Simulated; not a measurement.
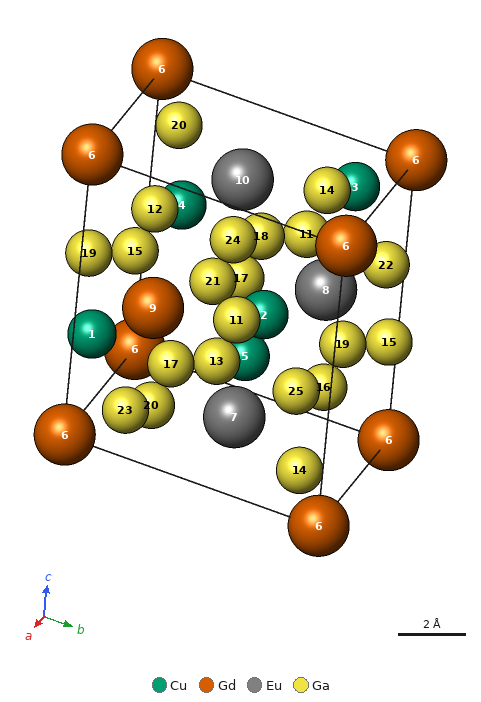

*The structure as given in the input (spheres-only view of the cell of the calculation, seen slightly off an axis; atoms are numbered from 1 in the order of the input). An atom can appear more than once, as a periodic image.*

**Run report: Eu3Gd2Ga15Cu5, single-point calculation (part 1 of 2)**

The run: single-point calculation of Eu3Gd2Ga15Cu5 (25 atoms in the cell). Method and program: DFT PBE, scalar-relativistic, plane waves, PAW, spin-polarised.

The structure derives from a Materials Project entry. It belongs to a series of runs on one base structure; here: search for the state of the open shells. Figures and captions count atoms from 1; the log counts them from 0 in places.

**Input**
```yaml
crystal:
  lattice:
    - [-2.0973842041, 6.2921526124, -5.3551618437]
    - [-6.2921526124, -2.0973842041, 5.3551618437]
    - [6.2921526124, 2.0973842041, 5.3551618437]
  atoms:
    - { symbol: Cu, position: [0.9002536158, 0.0476234923, 0.3476939426] }
    - { symbol: Cu, position: [0.6989595381, 0.6471712824, 0.5508552822] }
    - { symbol: Cu, position: [0.3048877354, 0.8548667623, 0.9551911072] }
    - { symbol: Cu, position: [0.4980405171, 0.2470044357, 0.750331875] }
    - { symbol: Cu, position: [0.1029840444, 0.4519397972, 0.1555416733] }
    - { symbol: Gd, position: [1.0001517994, 0.0048434071, 0.0051962272], spin: -7.0 }
    - { symbol: Eu, position: [0.8009904873, 0.5966398115, 0.199619779], spin: -6.0 }
    - { symbol: Eu, position: [0.3976351906, 0.8031508904, 0.5989475599], spin: -6.0 }
    - { symbol: Gd, position: [0.5990966862, 0.1996028649, 0.3984952992], spin: 7.0 }
    - { symbol: Eu, position: [0.2014559537, 0.3987775377, 0.8000956792], spin: -6.0 }
    - { symbol: Ga, position: [-0.0017933186, 0.6156614945, 0.6132812199] }
    - { symbol: Ga, position: [0.8011661712, 0.2165210489, 0.8191871441] }
    - { symbol: Ga, position: [0.3977602809, 0.4142144114, 0.2162339937] }
    - { symbol: Ga, position: [0.5988940672, 0.817670678, 0.0194785178] }
    - { symbol: Ga, position: [0.1979640127, 0.0157609159, 0.4197200188] }
    - { symbol: Ga, position: [0.2018040873, 0.785383246, 0.1844533557] }
    - { symbol: Ga, position: [-0.0019975756, 0.3814158268, 0.380154717] }
    - { symbol: Ga, position: [0.5986533605, 0.583706709, 0.7793444732] }
    - { symbol: Ga, position: [0.8017740057, 0.9822021138, 0.5852766049] }
    - { symbol: Ga, position: [0.3997836454, 0.1827497095, 0.9840416529] }
    - { symbol: Ga, position: [0.3007183354, 0.347296773, 0.450082245] }
    - { symbol: Ga, position: [0.0954820508, 0.9519076409, 0.6437201703] }
    - { symbol: Ga, position: [0.7009075007, 0.1566835301, 0.0504401638] }
    - { symbol: Ga, position: [0.9020000546, 0.5503299797, 0.8486290952] }
    - { symbol: Ga, position: [0.50208846, 0.7523509627, 0.2516081304] }
basis:
  ecutwfc: 420
kpoints:
  mp_grid: { grid: [1, 1, 1], shift: [0.0, 0.0, 0.0] }
hamiltonian:
  xc: pbe
scf:
  occupations: { method: gaussian, width: 0.05 }
output:
  forces: true
  stress: true
  eigenvalues: true
  populations: true
  hubbard: { sites: [{ species: Eu, l: f }, { species: Gd, l: f }] }
magnetization:
  spin_polarized: true
```

Hardware: 8 threads of Arm Neoverse V2, 24 GiB of memory available, shared host.

Launch command:
```bash
dft run input.yaml --threads 8 --pin off --max-ram 14336MiB --backend cpu --events-out ev --progress --plain --runs-dir out
```

**What the program printed**
```
Warning: where an SCF of this run starts from atoms to list the orders of its open shells, Eu (sites 6, 7, 9, from 0) starts with -6.32 μB on its 4f shell, in the place of the -6.00 μB that the deck gives it: an open f shell starts with all that it can hold by Hund's first rule. To start from spheres of the given moment, type scf.initial_density.shell_occupations: []
Gd: projections on atomic orbitals take those of the free atom [Kr 4d10] 4f7 5s2 5p6 5d1 6s2, of charge +0.00 (hamiltonian.pseudopotentials.projection_atoms); the dataset's partial waves leave at most 2.5e-4 of an orbital's norm unspanned inside its sphere
Eu: projections on atomic orbitals take those of the free atom [Kr 4d10] 4f7 5s2 5p6 5d0 6s2, of charge +0.00 (hamiltonian.pseudopotentials.projection_atoms); the dataset's partial waves leave at most 1.0e-3 of an orbital's norm unspanned inside its sphere
Engine: dft, aarch64-unknown-linux-gnu
Pseudopotentials: kind: paw
Pseudopotential: Cu, paw, valence charge 19, recommended cutoff 420 eV (normal), Cu.paw
Pseudopotential: Gd, paw, valence charge 18, recommended cutoff 420 eV (normal), Gd.paw
Pseudopotential: Eu, paw, valence charge 17, recommended cutoff 420 eV (normal), Eu.paw
Pseudopotential: Ga, paw, valence charge 13, recommended cutoff 420 eV (normal), Ga.paw
Functional definition: PBE
  parameter kappa = 0.804
  parameter beta = 0.06672455060314922
  exchange = pbe_x(kappa = kappa, mu = beta*pi^2/3)
  correlation = pbe_c(beta = beta)
Crystal: 25 atoms, lattice volume = 471.149 Å³
Basis set: ecut = 420 eV, 9169 PW (Γ), exchange–correlation on 120×120×120 points (8 copies of the dense FFT grid, shifted against one another)
Bands: 246, of which v1, the nominal top of the filled ones, is band 189 counted from 1 (188 counted from 0)
Symmetry: 1 space group operations
Space group: P1 (ITA 1), of the structure as read, at distance tolerance 7.8e-5 Å
Magnetic group: BNS 1.1 (UNI 1), of the structure as read, at distance tolerance 7.8e-5 Å
k-points: 1
Non-local potential: Cu, projectors of the file, l = 0: 3, l = 1: 2, l = 2: 3, l = 3: 1
Non-local potential: Gd, projectors of the file, l = 0: 3, l = 1: 2, l = 2: 2, l = 3: 3
Non-local potential: Eu, projectors of the file, l = 0: 3, l = 1: 2, l = 2: 2, l = 3: 3
Non-local potential: Ga, projectors of the file, l = 0: 2, l = 1: 2, l = 2: 3, l = 3: 1
PAW form: soft (Blöchl's): semilocal exchange-correlation on the pseudo side does not see the compensation charge
PAW one-centre angular grid: Cu, 590 points (default); XC on 64 Gauss nodes
PAW one-centre angular grid: Gd, 590 points (default); XC on 64 Gauss nodes
PAW one-centre angular grid: Eu, 590 points (default); XC on 64 Gauss nodes
PAW one-centre angular grid: Ga, 590 points (default); XC on 64 Gauss nodes
Initial density: superposition of atomic densities (chi_scale 0.1, normalization cell, long waves kept (reshape's long-wave potential 0.04 eV rms))
Starting moments: Σ|m| = 32 μB on 5 of 25 sites
Initial wavefunctions: pseudopotential atomic-orbital guess
Functional: x = pbe(κ = 0.804, μ = 0.2195149727645171), c = pbe(β = 0.06672455060314922)
SCF iter   1: F=—  HF=-134868.625163 eV  |F-HF|=—  |Δ(HF+E_count)|=         —  Δρ=1.79e-1 (↑1.79e-1 ↓1.78e-1)  dr2=5.60e2  dr2_m=9.03e-1  M=-20.070 μB ∫|m|=35.111 μB  β_m=0.30  ethr=3.10e-3  ⟨swp⟩=6.0  Hψ=1642  notcnv=0
Mixer restart at iter 1: flushing history
preconditioner: auto → Kerker (q_TF=auto, 2.629 Å⁻¹)  [metal: Δε(μ)=0.047 eV  Ē_g=12.592 eV  σ=0.050 eV  W_gap=0.47  n_scr=144 (ndim 8)  ℏωp=30.9 eV  f_vac=0.000  D(μ)=47.21/eV (n_scr^D=618)]
spin=Collinear: Kerker preconditioning applied to the charge; magnetization (m = ρ↑ − ρ↓) channel mixes plain (no charge-response kernel on spin).
SCF iter   2: F=—  HF=-134872.534454 eV  |F-HF|=—  |Δ(HF+E_count)|=    3.91e0  Δρ=8.91e-2 (↑8.91e-2 ↓8.83e-2)  dr2=8.25e1  dr2_m=2.74e-1  M=-19.469 μB ∫|m|=34.392 μB  β_m=0.25  ethr=3.10e-3  ⟨swp⟩=4.0  Hψ=1280  notcnv=0  defer=79
SCF iter   3: F=—  HF=-134845.600779 eV  |F-HF|=—  |Δ(HF+E_count)|=    2.69e1  Δρ=3.75e-2 (↑3.75e-2 ↓3.71e-2)  dr2=1.79e1  dr2_m=2.66e-1  M=-20.570 μB ∫|m|=34.936 μB  β_m=0.45  ethr=3.10e-3  ⟨swp⟩=3.0  Hψ=1122  notcnv=0  defer=79
SCF iter   4: F=—  HF=-134842.943811 eV  |F-HF|=—  |Δ(HF+E_count)|=    2.66e0  Δρ=1.94e-2 (↑1.94e-2 ↓1.84e-2)  dr2=7.25e0  dr2_m=1.30e-1  M=-20.965 μB ∫|m|=35.380 μB  β_m=0.49  ethr=3.10e-3  ⟨swp⟩=3.0  Hψ=1058  notcnv=0  defer=79
SCF iter   5: F=—  HF=-134843.095771 eV  |F-HF|=—  |Δ(HF+E_count)|=   1.52e-1  Δρ=1.80e-2 (↑1.77e-2 ↓1.80e-2)  dr2=4.74e0  dr2_m=6.78e-2  M=-21.033 μB ∫|m|=35.658 μB  β_m=0.39  ethr=1.92e-3  ⟨swp⟩=3.0  Hψ=988  notcnv=0  defer=79
SCF iter   6: F=—  HF=-134842.870963 eV  |F-HF|=—  |Δ(HF+E_count)|=   2.25e-1  Δρ=8.93e-3 (↑8.93e-3 ↓8.25e-3)  dr2=8.50e-1  dr2_m=3.15e-2  M=-21.064 μB ∫|m|=35.996 μB  β_m=0.62  ethr=1.26e-3  ⟨swp⟩=2.5  Hψ=635  notcnv=0  defer=79
SCF iter   7: F=—  HF=-134843.071906 eV  |F-HF|=—  |Δ(HF+E_count)|=   2.01e-1  Δρ=4.35e-3 (↑4.04e-3 ↓4.35e-3)  dr2=3.67e-1  dr2_m=1.29e-2  M=-21.061 μB ∫|m|=36.411 μB  β_m=0.63  ethr=2.25e-4  ⟨swp⟩=2.0  Hψ=934  notcnv=0  defer=79
SCF iter   8: F=—  HF=-134843.261353 eV  |F-HF|=—  |Δ(HF+E_count)|=   1.89e-1  Δρ=8.16e-3 (↑8.16e-3 ↓7.89e-3)  dr2=8.20e-1  dr2_m=6.58e-3  M=-21.022 μB ∫|m|=36.761 μB  β_m=0.49  ethr=9.73e-5  ⟨swp⟩=3.0  Hψ=927  notcnv=0  defer=79  recentre
SCF iter   9: F=—  HF=-134843.188855 eV  |F-HF|=—  |Δ(HF+E_count)|=   7.25e-2  Δρ=5.66e-3 (↑5.66e-3 ↓5.26e-3)  dr2=3.75e-1  dr2_m=4.05e-3  M=-21.013 μB ∫|m|=36.783 μB  β_m=0.49  ethr=9.73e-5  ⟨swp⟩=2.0  Hψ=979  notcnv=0  defer=79
SCF iter  10: F=—  HF=-134843.152901 eV  |F-HF|=—  |Δ(HF+E_count)|=   3.60e-2  Δρ=2.98e-3 (↑2.98e-3 ↓2.48e-3)  dr2=9.85e-2  dr2_m=1.27e-3  M=-21.011 μB ∫|m|=36.790 μB  β_m=0.68  ethr=9.73e-5  ⟨swp⟩=2.0  Hψ=627  notcnv=0  defer=79
preconditioner: auto → Resta (q_TF=auto, 2.629 Å⁻¹)  ε∞=6.5  [insulator: Δε(μ)=0.072 eV  Ē_g=13.248 eV  σ=0.050 eV  W_gap=0.69  n_scr=144 (ndim 8)  ℏωp=30.9 eV  f_vac=0.000  D(μ)=16.73/eV (n_scr^D=144)  ε∞_Penn≈6.5]
spin=Collinear: Resta preconditioning applied to the charge; magnetization (m = ρ↑ − ρ↓) channel mixes plain (no charge-response kernel on spin).
SCF iter  11: F=—  HF=-134843.143735 eV  |F-HF|=—  |Δ(HF+E_count)|=   9.17e-3  Δρ=6.04e-4 (↑5.27e-4 ↓6.04e-4)  dr2=4.17e-3  dr2_m=5.55e-5  M=-21.014 μB ∫|m|=36.727 μB  β_m=0.68  ethr=2.61e-5  ⟨swp⟩=2.0  Hψ=639  notcnv=0  defer=79
SCF iter  12: F=—  HF=-134843.145293 eV  |F-HF|=—  |Δ(HF+E_count)|=   1.56e-3  Δρ=9.19e-4 (↑9.17e-4 ↓9.19e-4)  dr2=1.18e-2  dr2_m=3.01e-5  M=-21.014 μB ∫|m|=36.728 μB  β_m=0.68  ethr=1.11e-6  ⟨swp⟩=2.0  Hψ=906  notcnv=0  defer=79
SCF iter  13: F=—  HF=-134843.143815 eV  |F-HF|=—  |Δ(HF+E_count)|=   1.48e-3  Δρ=2.71e-4 (↑2.49e-4 ↓2.71e-4)  dr2=9.14e-4  dr2_m=6.97e-6  M=-21.015 μB ∫|m|=36.725 μB  β_m=0.64  ethr=1.11e-6  ⟨swp⟩=2.0  Hψ=869  notcnv=0  defer=79
SCF iter  14: F=—  HF=-134843.143765 eV  |F-HF|=—  |Δ(HF+E_count)|=   4.94e-5  Δρ=2.13e-4 (↑2.04e-4 ↓2.13e-4)  dr2=5.47e-4  dr2_m=5.56e-6  M=-21.015 μB ∫|m|=36.727 μB  β_m=0.49  ethr=2.42e-7  ⟨swp⟩=2.0  Hψ=867  notcnv=0  defer=79
SCF iter  15: F=—  HF=-134843.143713 eV  |F-HF|=—  |Δ(HF+E_count)|=   5.23e-5  Δρ=9.04e-5 (↑8.72e-5 ↓9.04e-5)  dr2=9.69e-5  dr2_m=1.67e-6  M=-21.016 μB ∫|m|=36.724 μB  β_m=0.44  ethr=1.45e-7  ⟨swp⟩=2.0  Hψ=901  notcnv=0  defer=79
SCF iter  16: F=—  HF=-134843.134274 eV  |F-HF|=—  |Δ(HF+E_count)|=   9.44e-3  Δρ=3.81e-5 (↑3.16e-5 ↓3.81e-5)  dr2=1.23e-5  dr2_m=6.34e-7  M=-21.016 μB ∫|m|=36.724 μB  β_m=0.62  ethr=2.57e-8  ⟨swp⟩=2.0  Hψ=700  notcnv=0  defer=79
SCF iter  17: F=—  HF=-134843.134280 eV  |F-HF|=—  |Δ(HF+E_count)|=   6.67e-6  Δρ=2.11e-5 (↑2.02e-5 ↓2.11e-5)  dr2=5.80e-6  dr2_m=2.46e-7  M=-21.016 μB ∫|m|=36.724 μB  β_m=0.58  ethr=3.25e-9  ⟨swp⟩=2.0  Hψ=869  notcnv=0  defer=79
SCF iter  18: F=—  HF=-134843.134282 eV  |F-HF|=—  |Δ(HF+E_count)|=   1.51e-6  Δρ=2.99e-5 (↑2.99e-5 ↓2.87e-5)  dr2=1.21e-5  dr2_m=1.30e-7  M=-21.016 μB ∫|m|=36.724 μB  β_m=0.58  ethr=1.54e-9  ⟨swp⟩=2.0  Hψ=870  notcnv=0  defer=79
SCF iter  19: F=—  HF=-134843.134281 eV  |F-HF|=—  |Δ(HF+E_count)|=   1.22e-6  Δρ=1.01e-5 (↑9.13e-6 ↓1.01e-5)  dr2=1.17e-6  dr2_m=9.51e-8  M=-21.016 μB ∫|m|=36.724 μB  β_m=0.58  ethr=1.54e-9  ⟨swp⟩=2.0  Hψ=869  notcnv=0  defer=79
SCF iter  20: F=—  HF=-134843.134281 eV  |F-HF|=—  |Δ(HF+E_count)|=   2.58e-7  Δρ=8.39e-6 (↑8.39e-6 ↓7.28e-6)  dr2=7.74e-7  dr2_m=4.35e-8  M=-21.016 μB ∫|m|=36.725 μB  β_m=0.67  ethr=3.11e-10  ⟨swp⟩=2.0  Hψ=864  notcnv=0  defer=79
SCF iter  21: F=—  HF=-134843.134281 eV  |F-HF|=—  |Δ(HF+E_count)|=   4.73e-7  Δρ=1.20e-5 (↑1.13e-5 ↓1.20e-5)  dr2=1.87e-6  dr2_m=1.29e-8  M=-21.016 μB ∫|m|=36.725 μB  β_m=0.46  ethr=2.05e-10  ⟨swp⟩=2.0  Hψ=868  notcnv=0  defer=79  recentre
SCF iter  22: F=—  HF=-134843.134281 eV  |F-HF|=—  |Δ(HF+E_count)|=   2.49e-7  Δρ=6.48e-6 (↑6.48e-6 ↓5.36e-6)  dr2=4.43e-7  dr2_m=1.57e-8  M=-21.016 μB ∫|m|=36.725 μB  β_m=0.39  ethr=2.05e-10  ⟨swp⟩=2.0  Hψ=870  notcnv=0  defer=79
SCF iter  23: F=—  HF=-134843.134281 eV  |F-HF|=—  |Δ(HF+E_count)|=   2.32e-8  Δρ=2.11e-6 (↑2.09e-6 ↓2.11e-6)  dr2=5.85e-8  dr2_m=4.14e-9  M=-21.016 μB ∫|m|=36.725 μB  β_m=0.40  ethr=1.18e-10  ⟨swp⟩=2.0  Hψ=869  notcnv=0  defer=79
SCF iter  24: F=—  HF=-134843.134281 eV  |F-HF|=—  |Δ(HF+E_count)|=   1.94e-8  Δρ=3.77e-6 (↑1.70e-6 ↓3.77e-6)  dr2=1.01e-7  dr2_m=1.35e-8  M=-21.016 μB ∫|m|=36.725 μB  β_m=0.34  ethr=1.55e-11  ⟨swp⟩=2.0  Hψ=862  notcnv=0  defer=79
SCF iter  25: F=-134843.134281 eV  HF=-134843.134281 eV  |F-HF|=5.18e-8  |Δ(HF+E_count)|=   2.97e-9  Δρ=3.00e-6 (↑7.23e-7 ↓3.00e-6)  dr2=5.58e-8  dr2_m=9.87e-9  M=-21.016 μB ∫|m|=36.725 μB  ethr=1.55e-11  ⟨swp⟩=11.5  Hψ=2337  notcnv=0
SCF 1 converged in 25 iterations: F = -134843.134281 eV  dr2 = 5.58e-8
  greatest PAW one-centre occupation: 1.000 electrons in one spin orbital (limit 2), on the Cu atom at site 1 (counted from 0), in its partial waves of l = 0
```

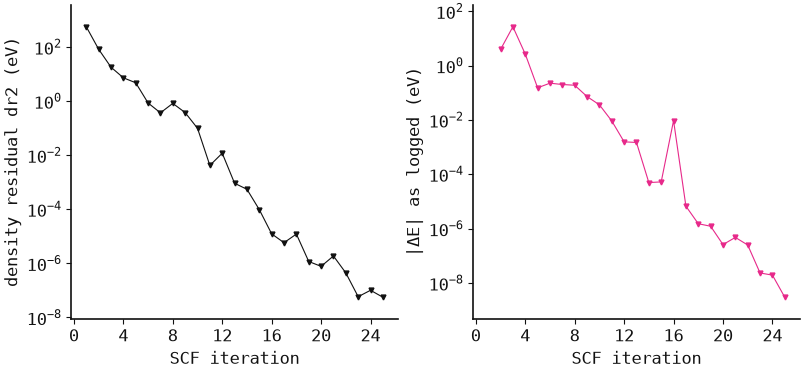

*Convergence of the self-consistent field: density residual dr2 and size of the energy change against the SCF iteration.*

The residual falls unevenly and jumps up by a factor of two or more 4 times on the way down.

```
WARN: an SCF from ferrimagnetic starting moments (0.00, 0.00, 0.00, 0.00, 0.00, -7.00, -6.52, 6.52, 7.00, -6.53, 0.00, 0.00, 0.00, 0.00, 0.00, 0.00, 0.00, 0.00, 0.00, 0.00, 0.00, 0.00, 0.00, 0.00, 0.00 Bohr magnetons, atom by atom) was not made, by what the run has read of turns of its moments that order reads lower: the deck asks for what bars it, or types moments that do (magnetization.spin_polarized, in the input reference, names some of the keys), or the run goes by scf.lower_state_search: light, the default, which as a rule tries one only behind a close that has lost an order of both signs, or on which an open d or half-filled 4f shell of a PAW file has lost a moment that was set nearer to Hund's than to what is left; or, under a Hubbard U, one that names an f shell that the input leaves bare beside given moments, or a larger moment for a shell of low spin that is given one. standard, with a start from the atoms, tries one behind each close (in a relaxation, ahead of its steps or at their end). To set out from that order, type those moments (crystal.atoms[].spin; where shells were raised to Hund's moment, beside crystal.symmetry.detect: false) under scf.lower_state_search: light. The bands of the close that named these starting moments, or of the one ahead of a search that led to it (under cold or Methfessel-Paxton smearing those of the Gaussian ahead of it) read a cost of -27.54 meV for the turn to them, carried on from a small turn
SCF converged after 25 iterations
Magnetization: -21.0165 μB (177.9918 up, 199.0082 down)
Absolute magnetization: 36.7887 μB (∫|ρ↑−ρ↓|, with the PAW one-centre terms)
Spin contamination: 8.2891 ħ² per cell (⟨S²⟩ above its minimum at these occupations)
Per-site moments (μB) at R_I (Å): [(0.023783588825904478, 1.033384876448127), (0.024215701196069188, 1.0280373637259108), (0.02733946672389354, 1.0350280915454695), (0.022062110285520742, 1.0403455015474088), (-0.009267124439445183, 1.0305410605880443), (-7.034652177654279, 1.3114961609991806), (-6.721533354964269, 1.3133425737385989), (-6.711089112683538, 1.3087072659154628), (6.9170501065964, 1.31974697211924), (-6.725373773258864, 1.3232365340597787), (-0.007818017649822722, 1.0319806052932983), (0.012226223360734, 1.0342362070441957), (0.021198053765861653, 1.028706824600013), (0.043266057220842404, 1.0351396131359254), (0.0004424907082114429, 1.0175495491514688), (0.013151593464728812, 1.037232519572892), (0.014428433269054887, 1.0305410605880443), (0.03911502574412799, 1.0280373637259108), (0.0012429432855818546, 1.0240961735992054), (-0.006771169421623762, 1.028706824600013), (0.005509387619852503, 1.0386303816973612), (0.012747037614205491, 1.0175495491514688), (0.007057132621950337, 1.0326490107964283), (0.006514026427332598, 1.0449170029999977), (0.007421490790755411, 1.0351396131359254)]
Free energy (F): -134843.134281 eV
Harris-Foulkes:  -134843.134281 eV  (|F-HF|=5.18e-8)
Internal energy: -134843.114114 eV  (E = F + TS)
E sigma→0 (E₀):  -134843.124197 eV
Entropy (-TS):   -0.020168 eV (-0.807 meV/atom)
Fermi energy:    12.023239 eV
--- Per-component energies (eV) ---
  E_band       = -2329.823498
  E_kinetic    = 5112.359033
  E_local      = -61209.804000  (includes V_loc(G=0)·N_el)
  E_nonlocal   = 10267.945119
  E_hartree    = 27660.632049
  E_xc         = -2498.829469
  E_vxc        = -2583.461941  (∫ρ·V_xc dr)
  E_paw        = -70169.372231  (= ΣΔE_a)
  E_vpaw       = -9238.138545  (= ΣTr[D̂ρ^β])
  E_aug_tail   = -0.000549  (compensation charges beyond the density's cutoff)
  E_ewald      = -44006.044066
  E_smearing   = -0.020168  (= −TS)
  E_closure    = 0.000000  (closes the sum)
  Σ components = -134843.134281   (vs F -134843.134281, Δ=0.00e0)
```

The PBE single point behind this (25 atoms in its input) took 10 s of wall time on 8 threads of Arm Neoverse V2. The machine was shared, and the program was a development build.
